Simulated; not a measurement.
**C2H5BClF: a spread of methods and bases**

Aim: run C2H5BClF under a spread of inputs, and see what each costs and gives.

Computed with an electronic-structure code, Gaussian basis. Level: the settings change from run to run.

### Step 1. The relaxed structure

An earlier PBE0-D4 in a triple-zeta def2 set relaxation fixed the geometry.

SMILES `CCB(F)Cl`, 10 atoms, charge 0, spin multiplicity 1.

Atoms are counted from 1 here; the program's logs count them from 0.

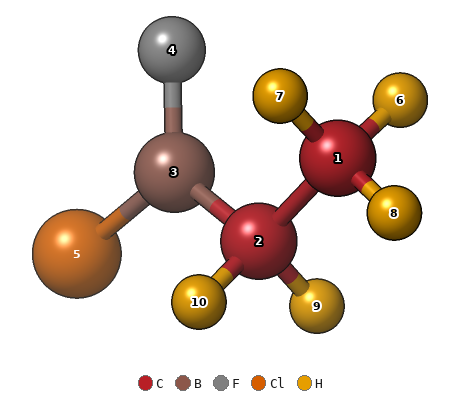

The structure; carbon red, boron brown, fluorine grey, chlorine orange, hydrogen amber; atoms are numbered from 1 in the order of the file.

### Step 2. B2PLYP/aug-pcseg-2

Set apart from the defaults: charge -1, multiplicity 2, a grid of angular degree 23.

in.yaml reads:

```yaml
crystal:
  periodic: [false, false, false]
  atoms:
    - {symbol: C, position_ang: [-0.833784, 0.266560, 0.896720]}
    - {symbol: C, position_ang: [0.326796, 0.449410, -0.073263]}
    - {symbol: B, position_ang: [0.658749, -0.783976, -0.963098]}
    - {symbol: F, position_ang: [-0.024531, -1.909690, -0.881368]}
    - {symbol: Cl, position_ang: [1.971436, -0.748938, -2.136817]}
    - {symbol: H, position_ang: [-1.760211, 0.030869, 0.368869]}
    - {symbol: H, position_ang: [-0.643816, -0.551399, 1.594797]}
    - {symbol: H, position_ang: [-1.006583, 1.170809, 1.483595]}
    - {symbol: H, position_ang: [0.149014, 1.298898, -0.745260]}
    - {symbol: H, position_ang: [1.245931, 0.726257, 0.458926]}
basis:
  gaussian: {orbitals: aug-pcseg-2, final_grid: {core_spheres: 8, valence_spheres: 7, degree: 23}}
total_charge: -1
magnetization: {spin_polarized: true, initial_magnetization: 1}
hamiltonian: {xc: {name: B2PLYP}}
```

The run is started by

```
$ dft run in.yaml --threads 4 --pin off --events-out ev --progress --plain --max-ram 10444MiB
```

What it wrote, shortened:

```text
Functional definition: B2PLYP
  name "B2PLYP"
  cite "Grimme, J. Chem. Phys. 124, 034108 (2006) doi:10.1063/1.2148954"
  cite "Becke, Phys. Rev. A 38, 3098 (1988) doi:10.1103/PhysRevA.38.3098"
  cite "Lee, Yang & Parr, Phys. Rev. B 37, 785 (1988) doi:10.1103/PhysRevB.37.785"
[...]
2153 factors; integrals over basis functions are off by at most 1.0e-3 eV
[...]
a density is far from that of the atoms, so the factors are made again for it
2193 factors; integrals over basis functions are off by at most 1.0e-3 eV
[...]
mean field -18061.38845089 eV, -663.7437831213 hartree, gradient 1.3e-6 eV, S^2 0.750029; 13 other end points of the search recorded, 0 dependent functions left out
9 core orbitals not correlated: weight in the atoms' cores, before any rotation towards them, 1.000 or more for the frozen orbitals, at most 0.000 for the correlated occupied ones
reference -18061.38856261 eV, -663.7437872271 hartree; 16, 15 occupied and 324, 325 virtual orbitals, 2193 factors
second order -28.86461322 eV of doubles, -0.00000000 eV of singles
Total energy: -18069.18200818 eV, -664.0301910692 hartree
```

It took 3.3 min on 4 threads of Arm Neoverse V2, shared host; peak memory 2.5 GiB.

⟨S²⟩ 0.750.

### Step 3. SPW92/def2-mTZVPP

Set apart from the defaults: multiplicity 3, restricted open-shell orbitals.

in.yaml: that of step 2 with these lines changed.

```diff
@@ -14,5 +14,4 @@
 basis:
-  gaussian: {orbitals: aug-pcseg-2, final_grid: {core_spheres: 8, valence_spheres: 7, degree: 23}}
-total_charge: -1
-magnetization: {spin_polarized: true, initial_magnetization: 1}
-hamiltonian: {xc: {name: B2PLYP}}
+  gaussian: {orbitals: def2-mTZVPP}
+magnetization: {spin_polarized: false, initial_magnetization: 2}
+hamiltonian: {xc: {name: SPW92}}
```

The command is unchanged.

What it wrote, shortened:

```text
Functional definition: SPW92
  name "SPW92"
  cite "Dirac, Proc. Camb. Phil. Soc. 26, 376 (1930) doi:10.1017/S0305004100016108"
  cite "Slater, Phys. Rev. 81, 385 (1951) doi:10.1103/PhysRev.81.385"
  cite "Perdew & Wang, Phys. Rev. B 45, 13244 (1992) doi:10.1103/PhysRevB.45.13244"
[...]
1246 factors; their error is unknown
[...]
mean field -17984.79206933 eV, -660.9289180178 hartree, gradient 1.1e-5 eV, S^2 2.000000; 10 other end points of the search recorded, 0 dependent functions left out
reference -17984.79210792 eV, -660.9289194361 hartree; 25, 23 occupied and 108, 110 virtual orbitals, 1246 factors
Total energy: -17984.79210792 eV, -660.9289194361 hartree
```

It took 3.1 s on 4 threads of Arm Neoverse V2, shared host.

### Step 4. r2SCAN50/aug-cc-pVDZ

Options: multiplicity 3, D3(BJ) dispersion, high accuracy, the search for lower states set to full.

in.yaml: that of step 3 with these lines changed.

```diff
@@ -14,4 +14,6 @@
 basis:
-  gaussian: {orbitals: def2-mTZVPP}
-magnetization: {spin_polarized: false, initial_magnetization: 2}
-hamiltonian: {xc: {name: SPW92}}
+  gaussian: {orbitals: aug-cc-pVDZ}
+magnetization: {spin_polarized: true, initial_magnetization: 2}
+hamiltonian: {xc: {name: r2SCAN50}, dispersion: d3bj}
+accuracy: high
+scf: {lower_state_search: full}
```

The command is unchanged.

What it wrote, shortened:

```text
Warning: the engine holds no damping parameters fitted to this dispersion correction and functional, so the run takes those fitted to r2scan50 beside the three-body term, which d3bj leaves out (hamiltonian.dispersion, under Limitations)
Functional definition: r2SCAN50
  name "r2SCAN50"
  cite "Bursch, Neugebauer, Ehlert & Grimme, J. Chem. Phys. 156, 134105 (2022) doi:10.1063/5.0086040"
  cite "Furness, Kaplan, Ning, Perdew & Sun, J. Phys. Chem. Lett. 11, 8208 (2020) doi:10.1021/acs.jpclett.0c02405"
  cite "Furness, Kaplan, Ning, Perdew & Sun, J. Phys. Chem. Lett. 11, 9248 (2020) doi:10.1021/acs.jpclett.0c03077"
  parent r2scan
[...]
3246 factors; integrals over basis functions are off by at most 4.0e-9 eV
[...]
mean field -18063.76130115 eV, -663.8309837600 hartree, gradient 6.4e-8 eV, S^2 2.011190; 10 other end points of the search recorded, 0 dependent functions left out
reference -18063.76131195 eV, -663.8309841570 hartree; 25, 23 occupied and 139, 141 virtual orbitals, 3246 factors
Total energy: -18063.82783470 eV, -663.8334288229 hartree
```

Run time: 70 s. Hardware: 4 threads of Arm Neoverse V2, shared host; peak memory 1.3 GiB.

⟨S²⟩ 2.011.

### Step 5. HSE06/cc-pVTZ-DK

Set apart from the defaults: charge +1, multiplicity 2, atoms shaken by 0.08 Å, a point charge of 1.00 e beside it.

in.yaml reads:

```yaml
crystal:
  periodic: [false, false, false]
  atoms:
    - {symbol: C, position_ang: [-0.807917, 0.351393, 0.860802]}
    - {symbol: C, position_ang: [0.414918, 0.536778, -0.235192]}
    - {symbol: B, position_ang: [0.512543, -0.752917, -0.901960]}
    - {symbol: F, position_ang: [-0.081388, -1.845391, -0.807084]}
    - {symbol: Cl, position_ang: [2.006652, -0.698414, -2.116738]}
    - {symbol: H, position_ang: [-1.724411, -0.147589, 0.439006]}
    - {symbol: H, position_ang: [-0.507391, -0.587667, 1.676702]}
    - {symbol: H, position_ang: [-1.019226, 1.299545, 1.517353]}
    - {symbol: H, position_ang: [0.142660, 1.413641, -0.804848]}
    - {symbol: H, position_ang: [1.037260, 0.681967, 0.343020]}
basis:
  gaussian: {orbitals: cc-pVTZ-DK, point_charges: [{charge: 1.00, position_ang: [6.810, -0.061, 0.769]}]}
total_charge: 1
magnetization: {spin_polarized: true, initial_magnetization: 1}
hamiltonian: {xc: {name: HSE06}}
output: {forces: true}
```

Launched as before.

What it wrote:

```text
Functional definition: HSE06
  name "HSE06"
  cite "Heyd, Scuseria & Ernzerhof, J. Chem. Phys. 118, 8207 (2003) doi:10.1063/1.1564060"
  cite "Krukau, Vydrov, Izmaylov & Scuseria, J. Chem. Phys. 125, 224106 (2006) doi:10.1063/1.2404663"
  cite "Heyd & Scuseria, J. Chem. Phys. 120, 7274 (2004) doi:10.1063/1.1668634"
  cite "Ernzerhof & Perdew, J. Chem. Phys. 109, 3313 (1998) doi:10.1063/1.476928"
  cite "Perdew, Burke & Ernzerhof, Phys. Rev. Lett. 77, 3865 (1996) doi:10.1103/PhysRevLett.77.3865"
  parent pbe
  parameter a = 0.25
  parameter omega = 0.11/bohr
  # The whole range is PBE's own exchange, as in plane waves. The composition of these papers is wPBEh.
  exchange = pbe_x - a*pbe_x_sr(omega) + a*exact_x_sr(omega)
  correlation = pbe_c
1313 factors; their error is unknown
102 factors; integrals over basis functions are off by at most 3.8e-7 eV
mean field evaluation 1: about -18075.9242 eV, gradient 6.2e1 eV
mean field evaluation 2: about -18040.9840 eV, gradient 1.0e2 eV
mean field evaluation 4: about -18086.9648 eV, gradient 2.5e1 eV
mean field evaluation 8: about -18092.4594 eV, gradient 1.5e0 eV
mean field evaluation 16: about -18092.5429 eV, gradient 4.2e-2 eV
mean field evaluation 32: about -18092.5429 eV, gradient 6.3e-5 eV
mean field -18092.54293436 eV, -664.8886892718 hartree, gradient 1.6e-5 eV, S^2 0.756080; 7 other end points of the search recorded, 0 dependent functions left out
the calculation of the forces begins
reference -18092.54297200 eV, -664.8886906548 hartree; 24, 23 occupied and 200, 201 virtual orbitals, 1313 factors
Total energy: -18092.54297200 eV, -664.8886906548 hartree
Relativity: scalar
Atom 0 at    -0.807917     0.351393     0.860802 Å, force    -1.037763    -3.683501     3.163893 eV/Å
Atom 1 at     0.414918     0.536778    -0.235192 Å, force   -12.022113     0.215148    -7.179743 eV/Å
Atom 2 at     0.512543    -0.752917    -0.901960 Å, force     1.176649    -1.804821    -2.191640 eV/Å
Atom 3 at    -0.081388    -1.845391    -0.807084 Å, force    -0.716307    -1.238249     0.058384 eV/Å
Atom 4 at     2.006652    -0.698414    -2.116738 Å, force    -0.992834     0.300577     0.823077 eV/Å
Atom 5 at    -1.724411    -0.147589     0.439006 Å, force     0.781034     1.187060    -0.055412 eV/Å
Atom 6 at    -0.507391    -0.587667     1.676702 Å, force    -0.395940     2.921544    -2.218006 eV/Å
Atom 7 at    -1.019226     1.299545     1.517353 Å, force     0.789070    -1.235828    -1.687852 eV/Å
Atom 8 at     0.142660     1.413641    -0.804848 Å, force     0.297997     0.181548    -0.496147 eV/Å
Atom 9 at     1.037260     0.681967     0.343020 Å, force    11.825376     3.148255     9.702847 eV/Å
Dipole moment:    -0.308140     0.447386     0.325957 e Å
```

It took 10 s on 4 threads of Arm Neoverse V2, shared host; peak memory 0.78 GiB.

Largest force 15.617 eV/Å, ⟨S²⟩ 0.756.

### Step 6. HSE06/ANO-RCC-VTZP

Set apart from the defaults: D3(BJ) with three-body dispersion.

in.yaml reads:

```yaml
crystal:
  periodic: [false, false, false]
  atoms:
    - {symbol: C, position_ang: [-0.833784, 0.266560, 0.896720]}
    - {symbol: C, position_ang: [0.326796, 0.449410, -0.073263]}
    - {symbol: B, position_ang: [0.658749, -0.783976, -0.963098]}
    - {symbol: F, position_ang: [-0.024531, -1.909690, -0.881368]}
    - {symbol: Cl, position_ang: [1.971436, -0.748938, -2.136817]}
    - {symbol: H, position_ang: [-1.760211, 0.030869, 0.368869]}
    - {symbol: H, position_ang: [-0.643816, -0.551399, 1.594797]}
    - {symbol: H, position_ang: [-1.006583, 1.170809, 1.483595]}
    - {symbol: H, position_ang: [0.149014, 1.298898, -0.745260]}
    - {symbol: H, position_ang: [1.245931, 0.726257, 0.458926]}
basis:
  gaussian: {orbitals: ANO-RCC-VTZP}
hamiltonian: {xc: {name: HSE06}, dispersion: d3bjatm}
output: {forces: true}
```

Same command.

What it wrote, shortened:

```text
Functional definition: HSE06
  name "HSE06"
  cite "Heyd, Scuseria & Ernzerhof, J. Chem. Phys. 118, 8207 (2003) doi:10.1063/1.1564060"
  cite "Krukau, Vydrov, Izmaylov & Scuseria, J. Chem. Phys. 125, 224106 (2006) doi:10.1063/1.2404663"
  cite "Heyd & Scuseria, J. Chem. Phys. 120, 7274 (2004) doi:10.1063/1.1668634"
  cite "Ernzerhof & Perdew, J. Chem. Phys. 109, 3313 (1998) doi:10.1063/1.476928"
  cite "Perdew, Burke & Ernzerhof, Phys. Rev. Lett. 77, 3865 (1996) doi:10.1103/PhysRevLett.77.3865"
  parent pbe
[...]
  # The whole range is PBE's own exchange, as in plane waves. The composition of these papers is wPBEh.
[...]
1592 factors; their error is unknown
114 factors; integrals over basis functions are off by at most 1.5e-6 eV
[...]
Relativity: scalar
Atom 0 at    -0.833784     0.266560     0.896720 Å, force    -0.034300    -0.004117     0.029210 eV/Å
Atom 1 at     0.326796     0.449410    -0.073263 Å, force     0.030152     0.013659    -0.021119 eV/Å
Atom 2 at     0.658749    -0.783976    -0.963098 Å, force    -0.053204    -0.013348     0.041794 eV/Å
Atom 3 at    -0.024531    -1.909690    -0.881368 Å, force     0.028060     0.031129    -0.010352 eV/Å
Atom 4 at     1.971436    -0.748938    -2.136817 Å, force     0.023156    -0.005793    -0.023825 eV/Å
Atom 5 at    -1.760211     0.030869     0.368869 Å, force     0.024364     0.007048     0.014673 eV/Å
Atom 6 at    -0.643816    -0.551399     1.594797 Å, force    -0.005426     0.022485    -0.017955 eV/Å
Atom 7 at    -1.006583     1.170809     1.483595 Å, force     0.004688    -0.024844    -0.016016 eV/Å
Atom 8 at     0.149014     1.298898    -0.745260 Å, force     0.006381    -0.020965     0.018455 eV/Å
Atom 9 at     1.245931     0.726257     0.458926 Å, force    -0.023870    -0.005254    -0.014865 eV/Å
Dipole moment:    -0.099540     0.265349     0.216918 e Å
```

It took 7.5 s on 4 threads of Arm Neoverse V2, shared host; peak memory 0.88 GiB.

Largest force 0.069 eV/Å, dipole 1.71 D.

[end of part 1 of 2]
